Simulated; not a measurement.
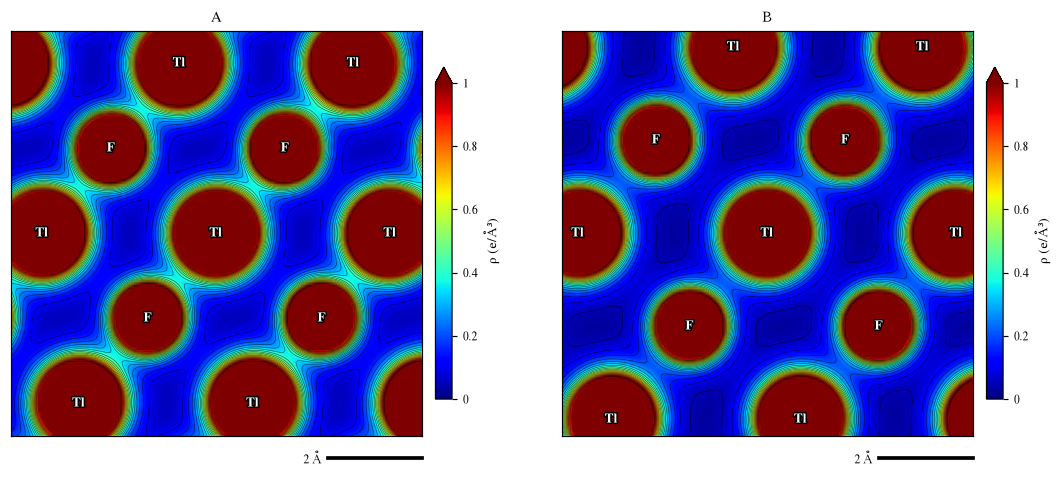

TlF. The valence electron density of two cells that differ in size and shape, on the (001) plane of each, at one length scale and on one colour scale: B has 25.2 Å³ an atom and A 19.8.

Level of theory: DFT PBE+D3(BJ), scalar-relativistic, plane waves, PAW.

The density is the valence pseudo-density of a PAW calculation; it isn't the true density close to the nuclei.

The larger cell:

```
Tl F
1.0
    -2.20105    2.20105    2.60140
     2.20105   -2.20105    2.60140
     2.20105    2.20105   -2.60140
Tl F
1 1
Cartesian
  0.0000 0.0000 0.0000
  0.0000 0.0000 2.6014
```

The smaller cell: a = 3.731 Å, b = 3.731 Å, c = 3.731 Å, α = 113.23°, β = 113.23°, γ = 102.20°.

> What does the compression do to the bonding and the properties?

From the larger cell to the smaller, Tl–F goes from 2.60 to 2.34 Å, and the density at its midpoint from 0.24 to 0.41 e/Å³; the pressure goes from −0.6 to 12 GPa; the Kohn–Sham gap goes from 2.3 eV to 1.2 eV.

Cost: of two timed runs behind this (PBE+D3(BJ) single point; inputs of 2 atoms), the shorter needed 2.6 s of wall time and the longer 3.2 s, on one thread of Arm Neoverse V2. The hosts were shared, so the times are rough. The program was a development build.
